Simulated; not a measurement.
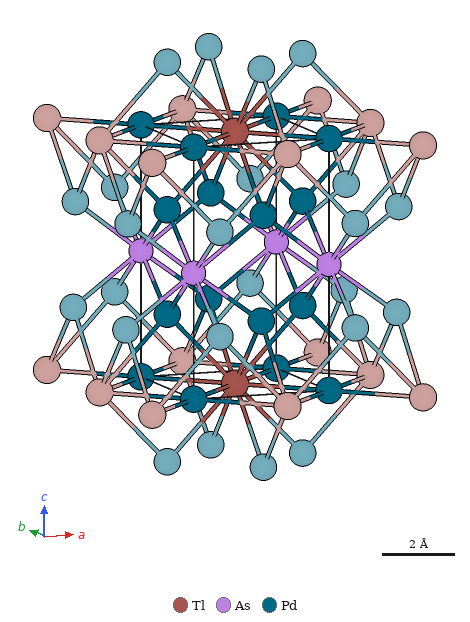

*The structure (ball-and-stick view of the cell of the calculation, seen slightly off an axis; neighbours outside the cell are drawn fainter).*

**Single-point calculation of TlPd5As**

System: TlPd5As (P1, 7 atoms in the cell).
Method: DFT PBE, scalar-relativistic, plane waves, PAW, no spin polarisation.

The structure derives from a Materials Project entry. Figures and captions count atoms from 1; the log counts them from 0 in places.

What the program printed
```
Engine: dft, aarch64-unknown-linux-gnu
Pseudopotentials: kind: paw
Pseudopotential: Tl, paw, valence charge 13, recommended cutoff 420 eV (normal), Tl.paw
Pseudopotential: As, paw, valence charge 15, recommended cutoff 420 eV (normal), As.paw
Pseudopotential: Pd, paw, valence charge 18, recommended cutoff 420 eV (normal), Pd.paw
Functional definition: PBE
  parameter kappa = 0.804
  parameter beta = 0.06672455060314922
  exchange = pbe_x(kappa = kappa, mu = beta*pi^2/3)
  correlation = pbe_c(beta = beta)
Crystal: 7 atoms, lattice volume = 115.949 Å³
Basis set: ecut = 420 eV, 2271 PW (Γ), exchange–correlation on 60×60×96 points (8 copies of the dense FFT grid, shifted against one another)
Bands: 71, of which v1, the nominal top of the filled ones, is band 59 counted from 1 (58 counted from 0)
Symmetry: 1 space group operations
Space group: P1 (ITA 1), of the structure as read, at distance tolerance 4.9e-5 Å
k-points: 196 of 384 (time reversal used)
Non-local potential: Tl, projectors of the file, l = 0: 2, l = 1: 2, l = 2: 2, l = 3: 1
Non-local potential: As, projectors of the file, l = 0: 2, l = 1: 2, l = 2: 3, l = 3: 1
Non-local potential: Pd, projectors of the file, l = 0: 2, l = 1: 2, l = 2: 2, l = 3: 1
PAW form: soft (Blöchl's): semilocal exchange-correlation on the pseudo side does not see the compensation charge
PAW one-centre angular grid: Tl, 590 points (default); XC on 64 Gauss nodes
PAW one-centre angular grid: As, 590 points (default); XC on 64 Gauss nodes
PAW one-centre angular grid: Pd, 590 points (default); XC on 64 Gauss nodes
Initial density: superposition of atomic densities (neutral atoms: chi_scale 0, normalization atom), corrected by the library's trained network
Initial wavefunctions: pseudopotential atomic-orbital guess
Functional: x = pbe(κ = 0.804, μ = 0.2195149727645171), c = pbe(β = 0.06672455060314922)
SCF iter   1: F=—  HF=-51166.859549 eV  |F-HF|=—  |Δ(HF+E_count)|=         —  Δρ=3.51e-3  dr2=8.45e-3  ethr=1.77e-3  ⟨swp⟩=5.8  Hψ=51814  notcnv=0  defer=10
preconditioner: auto → Kerker (q_TF=auto, 2.736 Å⁻¹)  [metal: Δε(μ)=0.055 eV  Ē_g=9.758 eV  σ=0.050 eV  W_gap=0.46  n_scr=38 (ndim 8)  ℏωp=28.4 eV  f_vac=0.013  D(μ)=0.44/eV (n_scr^D=0)]
SCF iter   2: F=—  HF=-51166.859712 eV  |F-HF|=—  |Δ(HF+E_count)|=   1.63e-4  Δρ=1.69e-3  dr2=1.62e-3  ethr=7.16e-6  ⟨swp⟩=2.5  Hψ=24486  notcnv=0  defer=280
preconditioner: auto → Resta (q_TF=auto, 2.736 Å⁻¹)  ε∞=9.5  [insulator: Δε(μ)=0.063 eV  Ē_g=9.760 eV  σ=0.050 eV  W_gap=0.51  n_scr=38 (ndim 8)  ℏωp=28.4 eV  f_vac=0.013  D(μ)=0.41/eV (n_scr^D=0)  ε∞_Penn≈9.5]
SCF iter   3: F=—  HF=-51166.859909 eV  |F-HF|=—  |Δ(HF+E_count)|=   1.97e-4  Δρ=4.60e-4  dr2=2.66e-4  ethr=1.37e-6  ⟨swp⟩=2.4  Hψ=20718  notcnv=0  defer=189
automatic band count: iteration 3 solves 70 bands in place of 71: the levels show a gap, and the empty bands left out lie too high to hold charge; the band table lists the bands solved (type scf.n_extra_bands for more)
SCF iter   4: F=—  HF=-51166.859921 eV  |F-HF|=—  |Δ(HF+E_count)|=   1.18e-5  Δρ=2.21e-4  dr2=7.33e-5  ethr=2.25e-7  ⟨swp⟩=2.0  Hψ=19792  notcnv=0  defer=189
SCF iter   5: F=—  HF=-51166.859865 eV  |F-HF|=—  |Δ(HF+E_count)|=   5.63e-5  Δρ=1.24e-4  dr2=2.74e-5  ethr=6.21e-8  ⟨swp⟩=2.0  Hψ=18319  notcnv=0  defer=189
SCF iter   6: F=—  HF=-51166.859862 eV  |F-HF|=—  |Δ(HF+E_count)|=   2.12e-6  Δρ=3.62e-5  dr2=2.17e-6  ethr=2.32e-8  ⟨swp⟩=1.9  Hψ=16410  notcnv=0  defer=189
SCF iter   7: F=—  HF=-51166.859862 eV  |F-HF|=—  |Δ(HF+E_count)|=   3.30e-7  Δρ=1.76e-5  dr2=4.46e-7  ethr=1.84e-9  ⟨swp⟩=2.0  Hψ=20413  notcnv=0  defer=189
SCF iter   8: F=—  HF=-51166.859862 eV  |F-HF|=—  |Δ(HF+E_count)|=   4.57e-8  Δρ=1.02e-5  dr2=1.60e-7  ethr=8.47e-11  ⟨swp⟩=8.3  Hψ=52659  notcnv=0
SCF iter   9: F=-51166.859862 eV  HF=-51166.859862 eV  |F-HF|=2.08e-9  |Δ(HF+E_count)|=   2.41e-9  Δρ=2.43e-6  dr2=7.02e-9  ethr=8.47e-11  ⟨swp⟩=3.9  Hψ=39441  notcnv=0
SCF 1 converged in 9 iterations: F = -51166.859862 eV  dr2 = 7.02e-9
  greatest PAW one-centre occupation: 0.999 electrons in one spin orbital (limit 2), on the As atom at site 1 (counted from 0), in its partial waves of l = 2
```

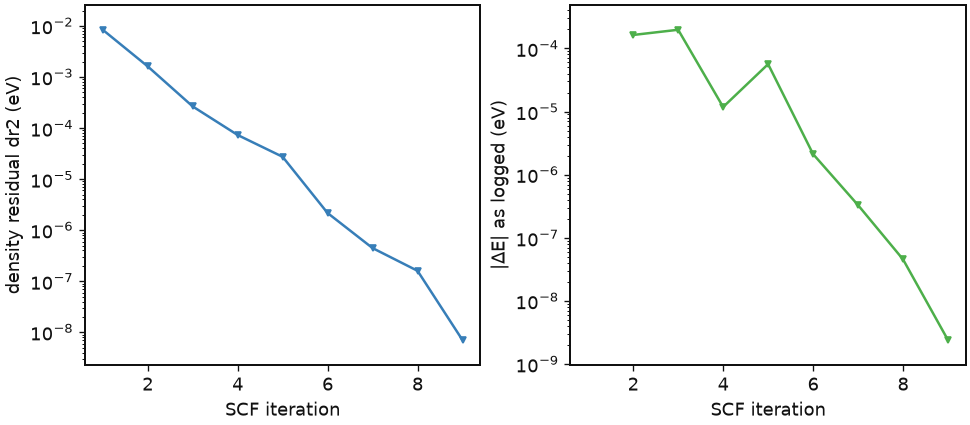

*Convergence of the self-consistent field: density residual dr2 and size of the energy change against the SCF iteration.*

The residual falls at every step.

```
SCF converged after 9 iterations
Free energy (F): -51166.859862 eV
Harris-Foulkes:  -51166.859862 eV  (|F-HF|=2.08e-9)
Internal energy: -51166.859365 eV  (E = F + TS)
E sigma→0 (E₀):  -51166.859613 eV
Entropy (-TS):   -0.000497 eV (-0.071 meV/atom)
Fermi energy:    17.537170 eV
--- Per-component energies (eV) ---
  E_band       = -958.935675
  E_kinetic    = 3018.078800
  E_local      = -12181.617114  (includes V_loc(G=0)·N_el)
  E_nonlocal   = 737.595531
  E_hartree    = 5226.450085
  E_xc         = -1153.626811
  E_vxc        = -1280.799695  (∫ρ·V_xc dr)
  E_paw        = -30761.816240  (= ΣΔE_a)
  E_vpaw       = -1705.089135  (= ΣTr[D̂ρ^β])
  E_aug_tail   = 0.000994  (compensation charges beyond the density's cutoff)
  E_ewald      = -16051.924609
  E_smearing   = -0.000497  (= −TS)
  E_closure    = -0.000000  (closes the sum)
  Σ components = -51166.859862   (vs F -51166.859862, Δ=0.00e0)
--- Forces (eV/Å), atoms counted from 1 ---
  atom   1  Tl    -0.02913066     0.09942895     0.05975909
  atom   2  As     0.36169265    -0.01436626     0.00300783
  atom   3  Pd     0.13007655    -0.00996595     0.06536586
  atom   4  Pd     0.00697204     0.00416241     0.01873319
  atom   5  Pd    -0.03547961    -0.01439672     0.06098927
  atom   6  Pd     0.37882263     0.23865962    -0.02411830
  atom   7  Pd    -0.81295121    -0.30352401    -0.18373669
  max |Σ_I F_I| component: 2.39e-6 eV/Å
--- Stress (GPa, compression-positive) ---
        3.601264       0.114268      -0.243852
        0.114269       3.662854       0.228233
       -0.243852       0.228233       3.497596
  P = ⅓ Tr σ = 3.5872 GPa (35.872 kbar)
--- Band table (eV; the first three rows and the last of 196) ---
  k-point 0: bands = ["-66.9320", "-66.9266", "-66.9093", "-66.9019", "-66.5356", "-32.8103", "-32.8073", "-32.8018", "-32.7955", "-32.7236", "-32.6928", "-32.6770", "-32.6420", "-32.5366", "-32.5358", "-32.5317", "-32.5286", "-32.3129", "-32.3108", "-32.2385", "-18.8900", "-18.8888", "-18.8869", "-18.8759", "-18.8726", "4.8724", "5.9237", "6.0148", "6.0158", "6.0733", "6.0784", "8.8516", "10.6120", "12.0549", "12.0887", "12.9039", "12.9259", "13.0594", "13.2567", "13.5356", "13.7243", "13.7558", "13.7997", "14.8933", "14.9101", "15.5079", "15.5206", "15.5435", "15.5852", "15.6709", "15.6881", "16.0229", "16.1019", "16.1724", "16.2406", "16.2597", "16.9605", "16.9865", "17.2954", "17.3136", "19.8304", "19.9147", "22.1266", "22.1460", "22.6873", "22.9910", "23.4999", "23.5184", "25.6863", "26.1220"]
  k-point 1: bands = ["-66.9320", "-66.9267", "-66.9093", "-66.9019", "-66.5356", "-32.8099", "-32.8070", "-32.8023", "-32.7958", "-32.7254", "-32.6927", "-32.6750", "-32.6422", "-32.5366", "-32.5358", "-32.5317", "-32.5286", "-32.3129", "-32.3108", "-32.2388", "-18.8900", "-18.8888", "-18.8869", "-18.8759", "-18.8726", "4.8848", "5.9246", "6.0151", "6.0158", "6.0729", "6.0780", "8.7870", "10.6295", "12.0560", "12.0895", "12.8269", "12.9926", "13.0615", "13.2526", "13.6170", "13.7827", "13.8100", "13.8660", "14.9484", "14.9663", "15.2499", "15.3518", "15.5023", "15.5154", "15.6041", "15.8113", "15.9814", "15.9949", "16.0622", "16.0898", "16.3965", "16.9635", "16.9889", "17.7372", "17.7483", "19.1844", "20.4503", "21.5831", "21.5939", "22.6115", "22.9965", "24.0361", "24.0416", "25.6095", "26.2001"]
  k-point 2: bands = ["-66.9319", "-66.9268", "-66.9093", "-66.9019", "-66.5356", "-32.8086", "-32.8063", "-32.8035", "-32.7965", "-32.7284", "-32.6924", "-32.6714", "-32.6425", "-32.5366", "-32.5358", "-32.5317", "-32.5286", "-32.3129", "-32.3108", "-32.2393", "-18.8900", "-18.8888", "-18.8869", "-18.8759", "-18.8726", "4.9103", "5.9262", "6.0155", "6.0161", "6.0721", "6.0772", "8.6632", "10.6699", "12.0578", "12.0905", "12.6671", "13.0656", "13.1328", "13.2442", "13.7450", "13.9362", "13.9536", "14.0598", "14.8003", "15.0426", "15.0587", "15.1793", "15.2059", "15.4673", "15.5986", "15.7191", "15.7330", "15.9655", "16.0600", "16.0852", "16.6401", "16.9646", "16.9896", "18.4772", "18.5463", "18.5904", "20.6625", "20.6785", "20.9502", "22.3799", "23.0037", "24.9054", "24.9172", "25.5282", "25.8942"]
  k-point 195: bands = ["-66.9212", "-66.9206", "-66.9175", "-66.9101", "-66.5357", "-32.8800", "-32.8648", "-32.7178", "-32.7111", "-32.7050", "-32.6895", "-32.6641", "-32.6570", "-32.6359", "-32.6311", "-32.4757", "-32.4697", "-32.3108", "-32.3089", "-32.2390", "-18.8915", "-18.8907", "-18.8863", "-18.8750", "-18.8728", "5.6032", "5.9245", "6.0164", "6.0206", "6.1666", "6.2709", "10.1948", "11.6278", "11.6428", "12.8466", "13.1633", "13.2933", "13.3099", "13.7249", "13.7508", "13.7835", "14.3380", "14.3662", "14.4818", "14.7656", "14.8636", "14.8838", "15.0510", "15.0790", "15.0913", "15.1485", "15.2074", "15.5570", "15.6031", "16.0315", "16.3039", "16.3212", "16.5534", "17.1960", "17.6986", "17.7256", "17.8982", "17.9266", "22.1974", "22.4318", "22.8395", "24.0201", "24.0242", "24.2228", "24.2473"]
--- Bader charges: 7 sites ---
  site symbol  charge [e]  shift [e]
     0     Tl      0.4337     0.0000
     1     As      0.2052     0.0015
     2     Pd     -0.1899     0.0000
     3     Pd     -0.1126     0.0004
     4     Pd     -0.1129     0.0004
     5     Pd     -0.1106     0.0004
     6     Pd     -0.1130     0.0005
  estimated error of the sums over rays = 4.4e-4 e
```

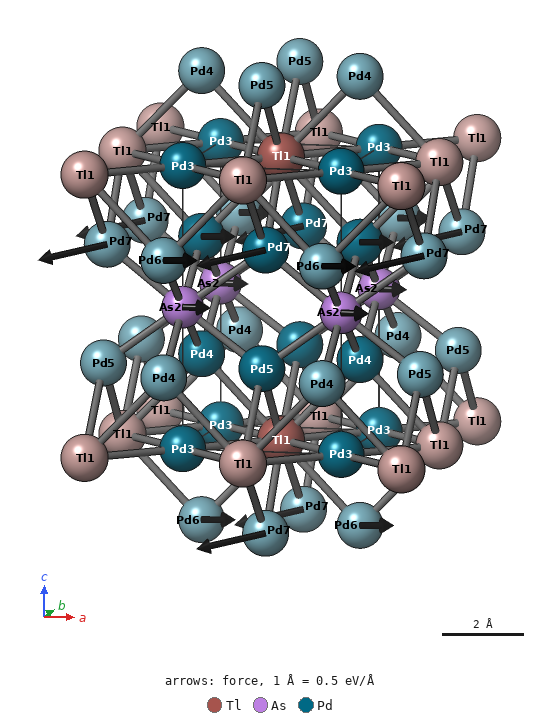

*Forces on the atoms as black arrows (ball-and-stick view of the cell of the calculation, seen slightly off an axis; neighbours outside the cell are drawn fainter; atoms are numbered from 1 in the order of the input); the smallest are left out.*

The largest act on Pd7 (0.89 eV/Å); Pd6 (0.45 eV/Å); As2 (0.36 eV/Å). The geometry is not a stationary point of this energy.

This output came from the following input.

The input
```yaml
crystal:
  lattice:
    - [4.03957132, 0.0, 0.0]
    - [0.0, 4.03957132, 0.0]
    - [0.0, 0.0, 7.10550388]
  atoms:
    - { symbol: Tl, position: [0.5, 0.5, 0.0] }
    - { symbol: As, position: [0.0, 0.0, 0.5] }
    - { symbol: Pd, position: [0.0, 0.0, 0.0] }
    - { symbol: Pd, position: [0.0, 0.5, 0.29276302] }
    - { symbol: Pd, position: [0.5, 0.0, 0.29276302] }
    - { symbol: Pd, position: [0.0, 0.5, 0.70723698] }
    - { symbol: Pd, position: [0.5202878029, 0.0125685318, 0.7109758828] }
basis:
  ecutwfc: 420
  fft_grid_basis: typed
kpoints:
  mp_grid: { grid: [8, 8, 6] }
hamiltonian:
  xc: pbe
  pseudopotentials: { kind: paw }
scf:
  occupations: { method: gaussian, width: 0.05 }
output:
  forces: true
  stress: true
  eigenvalues: true
  bader: true
  write_density: true
  volumetric_format: npy
```

Launched with:
```bash
dft run input.yaml --threads 2 --pin off --max-ram 4096MiB --backend cpu --events-out ev --progress --plain --runs-dir out
```

Results in brief

- outcome: converged
- space group (tolerance 0.01 Å): P1 (1)
- electrons treated: 118
- free energy: −51166.8599 eV
- Fermi energy: 17.537 eV
- gap on the k-point mesh: none (metallic)
- pressure: 3.59 GPa
- largest force (length of the vector): 0.887 eV/Å
- hardware: 2 threads of Arm Neoverse N1, 98 GiB of memory available, shared host
- wall time: 3.3 min (CPU time 6.5 min)
- peak memory: 1.2 GiB

Notes

Spin–orbit coupling is left out, which matters for Tl.
